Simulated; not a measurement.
**Run report: TlBiTe$_{2}$, single-point calculation**

TlBiTe$_{2}$ (R-3m, 4 atoms in the cell), computed with DFT, PBE, plane waves, PAW, no spin polarisation.

The structure derives from an entry of the Crystallography Open Database.

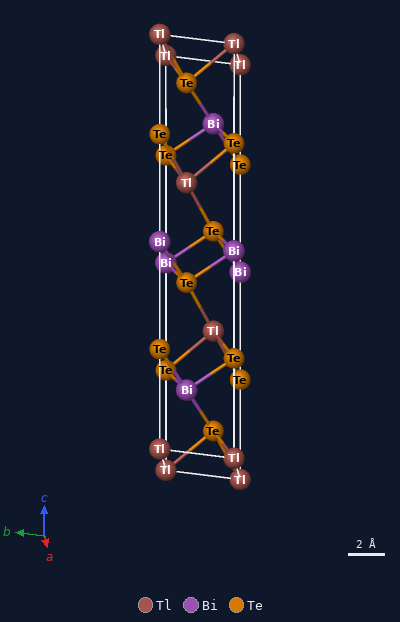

**Figure 1.** The input geometry (ball-and-stick view of the cell 3 times as large as that of the calculation, set on its symmetry axes, seen at an oblique angle). Near neighbours in the crystal (not all of them lie inside the picture): Tl has 6 Te at 3.45 Å; Bi has 6 Te at 3.18 Å; Te has 3 Bi at 3.18 Å and 3 Tl at 3.45 Å.

Input file:
```yaml
crystal:
  lattice:
    - [2.2930738021, 1.3239067769, 7.9649029343]
    - [-2.2930738021, 1.3239067769, 7.9649029343]
    - [0.0, -2.6478135538, 7.9649029343]
  atoms:
    - { symbol: Tl, position: [0.0, 0.0, 0.0] }
    - { symbol: Bi, position: [0.5, 0.5, 0.5] }
    - { symbol: Te, position: [0.7592598534, 0.7592598534, 0.7592598534] }
    - { symbol: Te, position: [0.2407401466, 0.2407401466, 0.2407401466] }
basis:
  ecutwfc: 420
kpoints:
  mp_grid: { grid: [6, 6, 6] }
  band_path:
    path:
      - [[0.0, 0.0, 0.0], [0.5, 0.5, 0.5], [0.81491448, 0.18508552, 0.5]]
      - [[0.5, -0.18508552, 0.18508552], [0.5, 0.0, 0.0], [0.0, 0.0, 0.0], [0.34254276, -0.34254276, 0.0]]
      - [[0.65745724, 0.0, 0.34254276], [0.5, 0.0, 0.5], [0.0, 0.0, 0.0]]
    npoints: 14
hamiltonian:
  xc: pbe
scf:
  occupations: { method: fixed }
  n_extra_bands: 10
output:
  forces: true
  stress: true
  eigenvalues: true
  populations: true
  dos: { projected: true, de: 0.02, nscf_kmesh: { grid: [9, 9, 9] } }
  bader: true
  write_density: true
  write_potential: true
  elf: true
  volumetric_format: npy
```

Machine: 1 thread of Arm Neoverse N1, 24 GiB of memory available, shared host.

Launched with:
```bash
dft run input.yaml --threads 1 --pin off --max-ram 2560MiB --backend cpu --events-out ev --progress --plain --runs-dir out
```

Log:
```
basis.fft_grid_basis auto: the FFT boxes are laid along the combinations [[1, -1, 0], [0, 1, 0], [0, -1, 1]] of the cell's own vectors, 4.586, 8.393 and 4.586 Å long. The dense box has 32×60×32 points. Along the cell's own vectors, as sized, it would have 60×60×60, 3.52 times as many. Of the 12 symmetry operations that the crystal satisfies within crystal.symmetry.tolerance (time reversal apart; of a slab, those that keep its plane) the dense box along the cell's own vectors carries 12, and the one as laid loses 8 of those. basis.fft_grid_basis: typed keeps the cell's own vectors: state it where this run's energies or levels are differenced outside the engine with another run's, or held beside a run that keeps those vectors. Those combinations have planes normal to reciprocal vector 3, as the cell's own vectors have. Each planar average written beside output.write_density, output.write_potential has a row for each plane of the box: 32. The volumetric files lie along those combinations, not along the cell's own vectors: a cube or XSF file states them, and fields.json those of NumPy files.
scf.n_extra_bands = 10 over 30 filled bands (N_el = 60.0): the run solves 40 bands
Engine: dft, aarch64-unknown-linux-gnu
Pseudopotentials: kind: paw
Pseudopotential: Tl, paw, valence charge 13, recommended cutoff 420 eV (normal), Tl.paw
Pseudopotential: Bi, paw, valence charge 15, recommended cutoff 420 eV (normal), Bi.paw
Pseudopotential: Te, paw, valence charge 16, recommended cutoff 420 eV (normal), Te.paw
Functional definition: PBE
  parameter kappa = 0.804
  parameter beta = 0.06672455060314922
  exchange = pbe_x(kappa = kappa, mu = beta*pi^2/3)
  correlation = pbe_c(beta = beta)
Crystal: 4 atoms, lattice volume = 145.080 Å³
Basis set: ecut = 420 eV, 2823 PW (Γ), FFT grids on a1−a2, a2, −a2+a3, exchange–correlation on 64×120×64 points (8 copies of the dense FFT grid, shifted against one another)
Bands: 40, of which v1, the nominal top of the filled ones, is band 30 counted from 1 (29 counted from 0)
Symmetry: 12 space group operations
Space group: R-3m (ITA 166), of the structure as read, at distance tolerance 5.3e-5 Å
k-points: 32 of 216
Non-local potential: Tl, projectors of the file, l = 0: 2, l = 1: 2, l = 2: 2, l = 3: 1
Non-local potential: Bi, projectors of the file, l = 0: 2, l = 1: 2, l = 2: 2, l = 3: 2
Non-local potential: Te, projectors of the file, l = 0: 2, l = 1: 2, l = 2: 2, l = 3: 2
PAW form: soft (Blöchl's): semilocal exchange-correlation on the pseudo side does not see the compensation charge
PAW one-centre angular grid: Tl, 590 points (default); XC on 64 Gauss nodes
PAW one-centre angular grid: Bi, 590 points (default); XC on 64 Gauss nodes
PAW one-centre angular grid: Te, 590 points (default); XC on 64 Gauss nodes
Initial density: superposition of atomic densities (neutral atoms: chi_scale 0, normalization atom), corrected by the library's trained network
Initial wavefunctions: pseudopotential atomic-orbital guess
Functional: x = pbe(κ = 0.804, μ = 0.2195149727645171), c = pbe(β = 0.06672455060314922)
SCF iter   1: F=—  HF=-37801.875505 eV  |F-HF|=—  |Δ(HF+E_count)|=         —  Δρ=8.17e-4  dr2=1.65e-3  ethr=1.77e-3  ⟨swp⟩=5.1  Hψ=4427  notcnv=0  defer=237
preconditioner: auto → Resta (q_TF=auto, 2.355 Å⁻¹)  ε∞=3.2  [insulator: Δε(μ)=0.447 eV  Ē_g=11.460 eV  n_scr=28 (ndim 8)  ℏωp=16.9 eV  f_vac=0.034  ε∞_Penn≈3.2]
SCF iter   2: F=—  HF=-37801.872332 eV  |F-HF|=—  |Δ(HF+E_count)|=   3.17e-3  Δρ=3.90e-4  dr2=2.24e-4  ethr=2.74e-6  ⟨swp⟩=3.0  Hψ=2782  notcnv=0  defer=252
SCF iter   3: F=—  HF=-37801.872473 eV  |F-HF|=—  |Δ(HF+E_count)|=   1.41e-4  Δρ=1.66e-4  dr2=3.46e-5  ethr=3.73e-7  ⟨swp⟩=2.0  Hψ=1846  notcnv=0  defer=252
SCF iter   4: F=—  HF=-37801.872531 eV  |F-HF|=—  |Δ(HF+E_count)|=   5.81e-5  Δρ=6.24e-5  dr2=6.71e-6  ethr=5.77e-8  ⟨swp⟩=2.0  Hψ=1654  notcnv=0  defer=223
SCF iter   5: F=—  HF=-37801.872541 eV  |F-HF|=—  |Δ(HF+E_count)|=   1.04e-5  Δρ=1.43e-5  dr2=7.70e-7  ethr=1.12e-8  ⟨swp⟩=2.0  Hψ=1674  notcnv=0  defer=236
SCF iter   6: F=-37801.872542 eV  HF=-37801.872542 eV  |F-HF|=6.51e-8  |Δ(HF+E_count)|=   2.87e-7  Δρ=5.13e-6  dr2=8.33e-8  ethr=1.67e-10  ⟨swp⟩=19.0  Hψ=13419  notcnv=0
SCF 1 converged in 6 iterations: F = -37801.872542 eV  dr2 = 8.33e-8
  greatest PAW one-centre occupation: 0.998 electrons in one spin orbital (limit 2), on the Te atom at site 3 (counted from 0), in its partial waves of l = 2
```

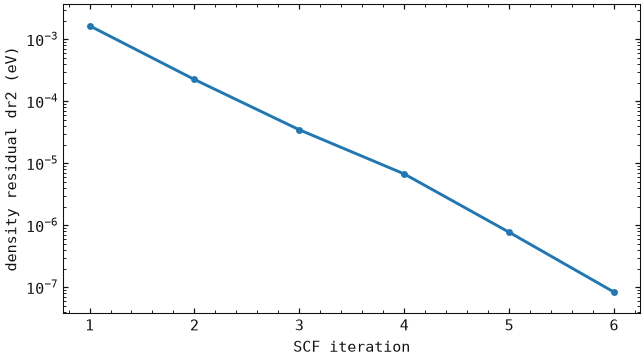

**Figure 2.** Convergence of the self-consistent field: density residual dr2 against the SCF iteration. The residual falls at every step.

```
NSCF: frozen V_eff on 101 k-points
NSCF: frozen V_eff on 85 k-points
SCF converged after 6 iterations
Free energy (F): -37801.872542 eV
Harris-Foulkes:  -37801.872542 eV  (|F-HF|=6.51e-8)
Internal energy: -37801.872542 eV  (E = F + TS)
E sigma→0 (E₀):  -37801.872542 eV
Fermi energy:    7.711995 eV
--- Per-component energies (eV) ---
  E_band       = -694.893230
  E_kinetic    = 992.818336
  E_local      = -5394.516067  (includes V_loc(G=0)·N_el)
  E_nonlocal   = 258.592202
  E_hartree    = 2629.531509
  E_xc         = -630.588922
  E_vxc        = -494.111533  (∫ρ·V_xc dr)
  E_paw        = -30150.371848  (= ΣΔE_a)
  E_vpaw       = -1316.729938  (= ΣTr[D̂ρ^β])
  E_aug_tail   = -0.000769  (compensation charges beyond the density's cutoff)
  E_ewald      = -5507.336983
  E_smearing   = -0.000000  (= −TS)
  E_closure    = 0.000000  (closes the sum)
  Σ components = -37801.872542   (vs F -37801.872542, Δ=0.00e0)
--- Forces (eV/Å), atoms counted from 1 ---
  atom   1  Tl    -0.00000000     0.00000000    -0.00000000
  atom   2  Bi     0.00000000     0.00000000     0.00000000
  atom   3  Te     0.00000000    -0.00000000    -0.00013991
  atom   4  Te     0.00000000     0.00000000     0.00013991
  max |Σ_I F_I| component: 3.94e-31 eV/Å
--- Stress (GPa, compression-positive) ---
       -0.001195       0.000000       0.000000
        0.000000      -0.001195       0.000000
        0.000000       0.000000       0.000963
  P = ⅓ Tr σ = -0.0005 GPa (-0.005 kbar)
--- Band table (eV; the first three rows and the last of 32) ---
  k-point 0: bands = ["-28.4493", "-28.4493", "-28.4493", "-28.4493", "-28.4446", "-28.4446", "-28.4439", "-28.4439", "-28.4412", "-28.4410", "-15.2645", "-15.2645", "-15.2601", "-15.2571", "-15.2571", "-4.7666", "-3.1305", "-3.1305", "-3.0987", "-3.0915", "-3.0915", "-2.7808", "-1.0496", "2.6235", "6.1286", "6.1286", "6.2019", "6.9061", "6.9061", "7.7120", "8.1697", "8.9871", "8.9871", "12.1596", "12.3650", "12.3650", "13.4257", "13.6943", "13.6943", "14.9639"]
  k-point 1: bands = ["-28.4493", "-28.4493", "-28.4492", "-28.4492", "-28.4446", "-28.4446", "-28.4440", "-28.4439", "-28.4411", "-28.4410", "-15.2657", "-15.2626", "-15.2590", "-15.2580", "-15.2571", "-4.5609", "-3.2046", "-3.1214", "-3.1073", "-3.0916", "-3.0913", "-2.6069", "-1.1596", "2.3788", "5.1793", "5.7191", "6.0558", "6.8107", "6.8376", "7.0492", "9.2047", "9.4830", "9.7285", "11.5053", "11.8927", "12.0730", "12.9070", "14.0825", "14.4356", "14.9550"]
  k-point 2: bands = ["-28.4494", "-28.4492", "-28.4489", "-28.4489", "-28.4446", "-28.4445", "-28.4442", "-28.4440", "-28.4409", "-28.4408", "-15.2689", "-15.2602", "-15.2601", "-15.2561", "-15.2560", "-3.9974", "-3.2766", "-3.1162", "-3.1118", "-3.0822", "-3.0774", "-2.3865", "-1.6227", "2.2788", "3.9238", "5.1798", "5.7707", "6.2242", "6.5455", "6.6728", "9.5815", "10.0605", "10.1965", "11.5039", "11.8227", "12.4086", "12.9190", "13.8350", "15.0835", "15.6719"]
  k-point 31: bands = ["-28.4493", "-28.4493", "-28.4493", "-28.4493", "-28.4446", "-28.4446", "-28.4440", "-28.4440", "-28.4412", "-28.4411", "-15.2645", "-15.2645", "-15.2601", "-15.2571", "-15.2571", "-4.7166", "-3.1362", "-3.1305", "-3.1305", "-3.0915", "-3.0915", "-2.9819", "-0.6516", "2.2564", "6.1548", "6.1548", "6.4419", "6.8086", "6.8086", "7.2420", "9.0776", "9.2830", "9.2830", "10.9587", "11.6830", "11.6830", "13.6183", "13.9856", "14.1820", "14.1820"]
--- Löwdin populations: 4 sites ---
  site symbol       q [e]
     0     Tl     13.0525
     1     Bi     14.5645
     2     Te     16.1416
     3     Te     16.1416
  spilling = 0.001665 (of n_electrons = 60.000000)
--- Bader charges: 4 sites ---
  site symbol  charge [e]  shift [e]
     0     Tl      0.4247     0.0000
     1     Bi      0.7597     0.0000
     2     Te     -0.5922     0.0000
     3     Te     -0.5922     0.0000
  estimated error of the sums over rays = 2.0e-4 e
```

File bader_charges.tsv:
```
# site	symbol	x_ang	y_ang	z_ang	partial_charge_e	electrons	volume_ang3	relative_density_drop	shared_charge_e	partial_wave_shift_e
# quadrature_error_electrons = 2.0e-4
0	Tl	0.0000	0.0000	0.0000	0.42465	80.57535	33.55	-	0.42465	0.00000
1	Bi	0.0000	0.0000	11.9474	0.75968	82.24032	28.41	-	0.75968	0.00000
2	Te	0.0000	0.0000	18.1423	-0.59216	52.59216	41.56	-	-0.59216	0.00000
3	Te	0.0000	0.0000	5.7524	-0.59217	52.59217	41.56	-	-0.59217	0.00000
```

Results in brief:

```tsv
quantity	value
outcome	converged
space group (tolerance 0.01 Å)	R-3m (166)
electrons treated	60
free energy	−37801.8725 eV
Fermi energy	7.712 eV
gap on the k-point mesh	0.46 eV
gap on the band path	0.46 eV
pressure	0.00 GPa
largest force (length of the vector)	under 0.001 eV/Å
wall time	1.9 min
peak memory	0.59 GiB
```

Notes:

These settings are looser than, or depart from, a standard set-up, so the numbers are not reference values for this system. Spin–orbit coupling is left out, which matters for Bi and Tl.
